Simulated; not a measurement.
# Charge state +1 of V_O in CaO (Fm-3m), part 2 of 2

Aim: the structure, spin and electronic states of V_O in CaO (Fm-3m) with charge +1. The model is a cell of 54 host atoms with 1 O taken out.

Plane-wave PAW DFT, r2SCAN; relaxation and single points of a defect supercell at fixed charge in a uniform background.

So far: Set-up; Relaxation, r2SCAN.

### Step 2. Relaxation, r2SCAN (continued)

Level of this step: plane-wave PAW DFT, r2SCAN; relaxation of all atoms of a defect supercell at fixed charge in a uniform background; PAW set soft_1.

Relaxation path:

```
step  energy less that of the first step (eV)  largest force component (eV/Å)
   1                                   0.0000                          1.6071
   2                                  -0.6064                          1.4856
   3                                  -1.0937                          0.0594
   4                                  -1.0937                          0.0622
   5                                  -1.0956                          0.0056
```

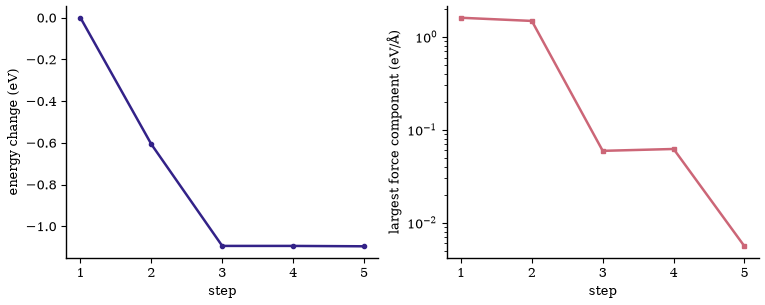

Energy and largest force along the relaxation.

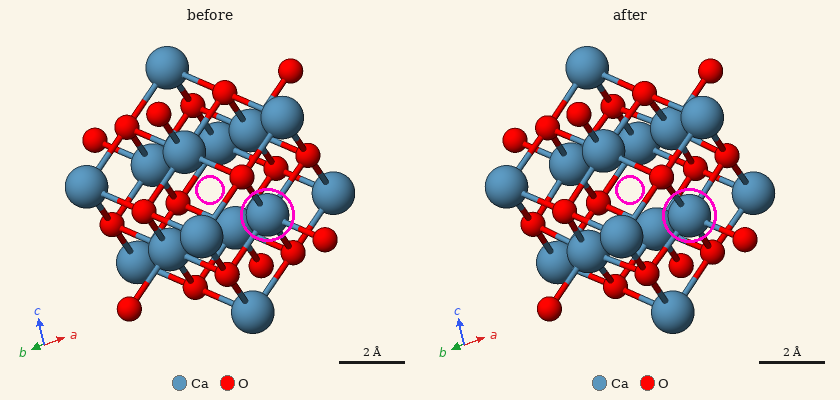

Before and after: the atoms that start within 5 Å of the centre. Ca44, which moves most, is ringed if it is among them. A ring with no atom in it marks the empty centre.

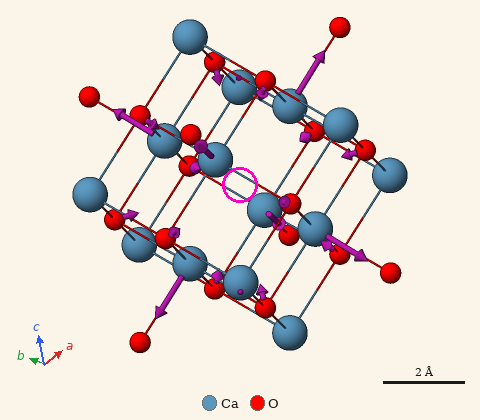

Displacements in the relaxation from the typed sites near the centre, exaggerated, the mean shift taken out; the longest in the cell stands for 0.08 Å. A ring marks the centre wherever it is empty.

The atoms that moved most (Å, from the sites as typed, ahead of the random displacement, the mean shift of all atoms taken out):

| atom | dx | dy | dz | length |
| --- | --- | --- | --- | --- |
| Ca44 | -0.080 | -0.001 | -0.001 | 0.080 |
| Ca46 | 0.001 | 0.080 | 0.001 | 0.080 |
| Ca50 | 0.001 | 0.001 | 0.080 | 0.080 |
| Ca28 | -0.001 | -0.002 | -0.080 | 0.080 |
| Ca32 | -0.001 | -0.079 | -0.001 | 0.079 |
| Ca34 | 0.079 | 0.001 | 0.001 | 0.079 |
| O16 | -0.019 | 0.019 | 0.000 | 0.027 |
| O12 | -0.019 | 0.000 | 0.019 | 0.026 |

The largest force component ends at 0.0056 eV/Å, within the tolerance of 0.02 eV/Å. The energy fell by 1.10 eV, counted from the randomly displaced start.

Neighbours of the ideal centre at the end:

| atom | distance (Å) |
| --- | --- |
| Ca50 | 2.400 |
| Ca44 | 2.402 |
| Ca32 | 2.403 |
| Ca46 | 2.408 |
| Ca34 | 2.408 |
| Ca28 | 2.411 |
| O43 | 3.256 |
| O31 | 3.257 |
| O26 | 3.259 |
| O45 | 3.261 |
| O33 | 3.261 |
| O39 | 3.262 |
| O16 | 3.263 |
| O22 | 3.265 |
| O10 | 3.266 |
| O29 | 3.267 |

### Step 3. Single point

Defect states can disperse in a cell of this size, so the energy is taken again at a 2×2×2 shifted mesh, on the relaxed structure. This run also reports how far each state near the gap is spread, and the spin density at the nuclei.

The sampling is now a 2×2×2 shifted mesh.

File qp1_M1.point/input.yaml:

```yaml
crystal:
  checkpoint: "../qp1_M1.relax.run"
  host: checkpoint
total_charge: 1
basis:
  ecutwfc: 500
  xc_grid: 2
hamiltonian:
  xc: r2scan
  pseudopotentials: { kind: paw, paw: { folder: soft_1 } }
kpoints:
  mp_grid: { grid: [2, 2, 2], shift: [0.5, 0.5, 0.5] }
magnetization:
  spin_polarized: true
  initial_magnetization: 1
  spin_locking: { lock_magnetization: hard }
scf:
  occupations: { method: fermi_dirac, width: 0.01 }
  max_iter: 80
output:
  forces: true
  eigenvalues: true
  charged_corrections:
    epsilon: 3.85
    static_epsilon: 16.67
    defect_position: [0.5, 0.5, 0.5]
  eigenstates: { localisation: true }
  populations: true
  efg: {}
checkpoint:
  read: "../qp1_M1.relax.run"
  write: "../qp1_M1.point.run"
  compress: false
  write_wavefunctions: false
  write_every: 100000
```

On the command line:

```console
dft run input.yaml --threads 4 --pin off --max-ram 15073MiB --backend cpu --events-out ev --progress --plain --runs-dir out
```

Numbers of over 12 decimals in the logs are rounded to 6 here.

Log:

```text
[...]
crystal.checkpoint: the structure is that of <dir>, a `relax` run, at its step 5: its result, under r2scan at a charge of 1 e; 53 atoms read, 0 with a starting moment; crystal.structure_sha256 for this input is
[...]
Crystal: 53 atoms, lattice volume = 679.343 Å³
Basis set: ecut = 500 eV, 17153 PW (Γ), exchange–correlation on 144×144×144 points (8 copies of the dense FFT grid, shifted against one another)
Bands: 266, of which v1, the nominal top of the filled ones, is band 213 counted from 1 (212 counted from 0)
Symmetry: 1 space group operations
[...]
k-points: 4 of 8 (time reversal used)
[...]
Stability of the state it starts from, as read at its close in the collinear treatment: not read, because the mixer in use, unlike msr1, does not test its closes by its own steps (another_mixer); its run was given moments
Starting moments: Σ|m| = 1 μB on 53 of 53 sites; this step starts from the density that it was given
[...]
SCF iter   8: F=-64076.480427 eV  HF=-64076.480427 eV  |F-HF|=3.00e-9  |Δ(HF+E_count)|=   1.10e-8  Δρ=8.40e-7 (↑7.47e-7 ↓8.40e-7)  dr2=1.28e-8  dr2_τ=3.17e-10  dr2_m=2.45e-10  M=1.000 μB ∫|m|=1.028 μB  ethr=1.44e-11  ⟨swp⟩=3.5  Hψ=4852  notcnv=0
SCF 1 converged in 8 iterations: F = -64076.480427 eV  dr2 = 1.28e-8
[...]
this state was not tested for a lower state beside it, because the mixer in use, unlike msr1, does not test its closes by its own steps (another_mixer; see scf.mixing.algorithm and scf.lower_state_search)
SCF converged after 8 iterations
Magnetization: 1.0000 μB (213.0000 up, 212.0000 down)
Absolute magnetization: 1.0309 μB (∫|ρ↑−ρ↓|, with the PAW one-centre terms)
[...]
Per-site moments (μB) at R_I (Å): [(0.00134914, 0.959286), (8.679331796540202e-5, 0.957937), (0.000277364, 0.957962), [... 50 left out ...]
Free energy (F): -64076.480427 eV
[...]
Internal energy: -64076.480427 eV  (E = F + TS)
E sigma→0 (E₀):  -64076.480427 eV
Fermi energy:    11.162926 (↑ 11.556338, ↓ 10.162516) eV
[...]
--- Forces (eV/Å), atoms counted from 1 ---
  atom   1  Ca     0.00076973    -0.00004166    -0.00161262
  atom   2  O      0.00090867     0.00191785     0.00181014
  [... 23 atoms left out ...]
  atom  26  O     -0.00562534    -0.00571901     0.00248192
  [... 1 atom left out ...]
  atom  28  Ca     0.00872088     0.01778339     0.03400019
  [... 2 atoms left out ...]
  atom  31  O      0.00028291     0.00110583    -0.00114326
  atom  32  Ca     0.01383614     0.03466314     0.01480475
  [... 1 atom left out ...]
  atom  34  Ca    -0.03326873    -0.01405074    -0.00945211
  [... 8 atoms left out ...]
  atom  43  O     -0.00059243    -0.00048416    -0.00034161
  atom  44  Ca     0.03967680     0.01709107     0.00965966
  atom  45  O     -0.00261058     0.00622622     0.00489717
  atom  46  Ca    -0.01602792    -0.03820286    -0.01488255
  [... 3 atoms left out ...]
  atom  50  Ca    -0.00943472    -0.01421418    -0.03832581
  [... 3 atoms left out ...]
  max |Σ_I F_I| component: 3.05e-2 eV/Å
--- PAW observables at the nuclei: V_zz in 10²¹ V/m², potentials from the cell's mean, atoms counted from 1 ---
  [... 50 lines on atoms farther from the defect left out ...]
  atom  26  O  V_zz =    +0.570697   η = 0.1910   by run symmetry: allowed
            electrostatic potential = -625.925281 V   contact ρ = 2154.985053 e/Å³   contact ρ_s (e/Å³): all electrons +0.027990, valence +0.034805
  [... 2 lines on atoms farther from the defect left out ...]
  atom  28  Ca V_zz =    +4.238974   η = 0.0025   by run symmetry: allowed
[...]
atom  31  O  V_zz =    +0.585675   η = 0.2485   by run symmetry: allowed
[...]
atom  32  Ca V_zz =    +4.236273   η = 0.0021   by run symmetry: allowed
[...]
atom  34  Ca V_zz =    +4.240388   η = 0.0029   by run symmetry: allowed
[...]
atom  43  O  V_zz =    +0.584465   η = 0.2459   by run symmetry: allowed
[...]
atom  44  Ca V_zz =    +4.231997   η = 0.0028   by run symmetry: allowed
[...]
atom  45  O  V_zz =    +0.570545   η = 0.1919   by run symmetry: allowed
[...]
atom  46  Ca V_zz =    +4.235011   η = 0.0018   by run symmetry: allowed
[...]
atom  50  Ca V_zz =    +4.236120   η = 0.0026   by run symmetry: allowed
[...]
--- Charged-cell corrections in eV (Makov–Payne, q = +1.000 e, ε = 3.850 of the electrons, 16.670 with the ions) ---
[...]
E_corr1          = +0.614428  (monopole, q²α_M/2εL)
  F Makov-Payne    = n/a  (the rows are of the electrons' constant alone; dft place-levels tells what screens the charge)
[...]
--- Band table (eV; the first three rows and the last of 8) ---
[...]
[... further k-points left out ...]
--- Löwdin populations: 53 sites ---
  site symbol       q [e]    m [muB]
     0     Ca      8.3184     0.0011
     1      O      7.3730     0.0001
  [... 23 atoms left out ...]
    25      O      7.3754     0.0069
  [... 1 atom left out ...]
    27     Ca      8.3817     0.0817
  [... 2 atoms left out ...]
    30      O      7.3752     0.0070
    31     Ca      8.3817     0.0818
  [... 1 atom left out ...]
    33     Ca      8.3817     0.0818
  [... 8 atoms left out ...]
    42      O      7.3752     0.0069
    43     Ca      8.3817     0.0817
    44      O      7.3753     0.0069
    45     Ca      8.3817     0.0817
  [... 3 atoms left out ...]
    49     Ca      8.3817     0.0817
  [... 3 atoms left out ...]
  spilling = 0.019338 (of n_electrons = 425.000000)
```

Run time: 2.9 min. Hardware: 4 threads of Arm Neoverse V2, shared host; peak memory 4.8 GiB.

Reading the cycles: dr2 is the Hartree energy of the density residual (eV), the measure of convergence; HF is the Harris–Foulkes estimate of the energy, which meets the free energy F at convergence.

Under r2SCAN at a 2×2×2 shifted mesh the largest force component on this structure is 0.04 eV/Å.

From eigenstates.tsv, first k-point; energies on the run's zero. The participation number counts the atoms that a state is spread over, of 53; bands count from 0.

```
spin  band  energy (eV)  occupation  participation  largest share on  share
down   206        8.045        1.00           20.2                O2   0.09
down   207        8.046        1.00           20.2                O2   0.09
down   208        8.053        1.00           20.2                O8   0.07
down   209        8.153        1.00           24.3                O2   0.06
down   210        8.290        1.00           24.4                O8   0.06
down   211        8.290        1.00           24.4               O35   0.06
down   212       12.028        0.00            8.7              Ca28   0.14
down   213       13.101        0.00           45.7              Ca42   0.03
down   214       13.101        0.00           45.7              Ca38   0.03
down   215       13.102        0.00           44.3               Ca1   0.04
down   216       13.608        0.00           44.8              Ca11   0.03
  up   207        8.042        1.00           20.0                O2   0.09
  up   208        8.050        1.00           20.1                O8   0.07
  up   209        8.145        1.00           23.9                O2   0.06
  up   210        8.286        1.00           24.2                O8   0.06
  up   211        8.286        1.00           24.2               O35   0.06
  up   212       10.235        1.00            8.6              Ca28   0.14
  up   213       13.078        0.00           42.8              Ca28   0.04
  up   214       13.092        0.00           45.4              Ca32   0.03
  up   215       13.092        0.00           45.4              Ca28   0.03
  up   216       13.594        0.00           44.5              Ca50   0.03
  up   217       13.594        0.00           44.5              Ca32   0.03
```

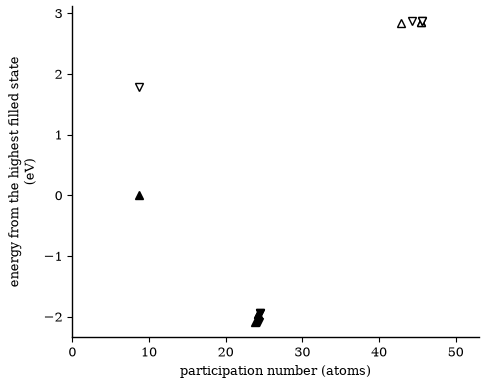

States next to the filling edge at the first k-point: energy against spread. Filled marks are occupied, open marks empty; triangles up and down are the spins.

Under r2SCAN at the first k-point of a 2×2×2 shifted mesh, the highest filled state is spin up, spread over 9 of 53 atoms, and the lowest empty one, 1.79 eV above it, is spin down, spread over 9 of 53 atoms.

Valence electrons by atom (Löwdin), nearest atoms first, with the excess over far atoms of the same element, which can also hold differences between inequivalent host sites (the log counts sites from 0):

| atom | distance from the centre (Å) | electrons | excess |
| --- | --- | --- | --- |
| Ca50 | 2.40 | 8.382 | 0.060 |
| Ca44 | 2.40 | 8.382 | 0.060 |
| Ca32 | 2.40 | 8.382 | 0.060 |
| Ca46 | 2.41 | 8.382 | 0.060 |
| Ca34 | 2.41 | 8.382 | 0.060 |
| Ca28 | 2.41 | 8.382 | 0.060 |
| O43 | 3.26 | 7.375 | 0.004 |
| O31 | 3.26 | 7.375 | 0.004 |

The atoms' spheres hold 0.21 of the 1 μB, none over 0.03 μB.

Contact couplings A = (2/3) μ0 ge μB gN μN ρs / (2S h), for each element's most abundant magnetic isotope:

```
atom  isotope  distance from the centre (Å)  contact spin density (e/Å³)  A (MHz)
Ca34     43Ca                          2.41                        0.707    -31.5
Ca32     43Ca                          2.40                        0.706    -31.5
Ca28     43Ca                          2.41                        0.706    -31.5
Ca50     43Ca                          2.40                        0.705    -31.5
Ca46     43Ca                          2.41                        0.705    -31.5
Ca44     43Ca                          2.40                        0.705    -31.5
 O14      17O                          4.65                       0.0350     -3.1
 O18      17O                          4.65                       0.0349     -3.1
 O37      17O                          4.65                       0.0349     -3.1
 O49      17O                          4.65                       0.0349     -3.1
```

From the caveats of place-levels on the r2SCAN run of this state at a 2×2×2 shifted mesh, each cut to its opening words:

- charge +1 (1 μB): its alignment with the host at atomic sites is doubtful: the cell is too small to show whether the defect's potential has decayed: take a larger one
- charge +1 (1 μB): flagged: stability check not made

### Step 4. Outcome

| Quantity | Value |
| --- | --- |
| charge | +1 |
| total moment | 1.00 μB, locked in the input |
| energy gained in the first finished relaxation of this state as set up | 1.10 eV, from the randomly displaced start |
| largest displacement from the ideal sites | 0.08 Å |
| atoms nearest to the centre | Ca 2.40, Ca 2.40, Ca 2.40, Ca 2.41, Ca 2.41, Ca 2.41 Å |
| correction by place-levels, image charge and alignment (r2SCAN) | 0.05 eV |
| highest filled state at the first k-point | spin up, spread over 9 of 53 atoms |
| lowest empty state at the first k-point | 1.79 eV above it, spin down, spread over 9 of 53 atoms |
| largest contact hyperfine coupling | -32 MHz (43Ca, Ca34) |

**Reading.** At charge +1 the cell relaxes by 1.10 eV from its start (a figure that depends in part on that start) in its first finished relaxation; after the last one (r2SCAN) atoms stand up to 0.08 Å from the ideal sites; at the first k-point the highest filled state is spread over 9 of 53 atoms and the lowest empty one lies 1.79 eV above it. place-levels (r2SCAN) holds charge +1 at 1 μB, and puts (+2/+1) at 1.47 eV and (+1/0) at 3.43 eV above the valence top, with a gap of 4.15 eV. The energy fell by 1.096 eV from the randomly displaced start; against the sites as typed, Ca44 ends farthest off, by 0.08 Å, once the mean shift is taken out. Against a neutral run at the same places, place-levels reads the difference in charge as narrow (0.66 Å where it is widest against the cell, wide from 1.40 Å); the carrier so read can be that of either run. Limits: r2SCAN makes the gap too small and tends to spread out bound carriers.

[Logs are printed without paths, hosts, clocks, repeated set-up lines and the standing remarks that a program may print on its own settings, such as how far it seeks lower states.]

[Hosts, paths, dates, database ids (printed as entryN), source tags and the programs' standing remarks are cut or masked in the printed files.]

[A defect's name tells the site on which it was built; relaxed atoms can leave that site.]

[For some hosts the program warned that the k-mesh of the response run may be too coarse for force constants and the static dielectric constant; such warnings are not shown here.]
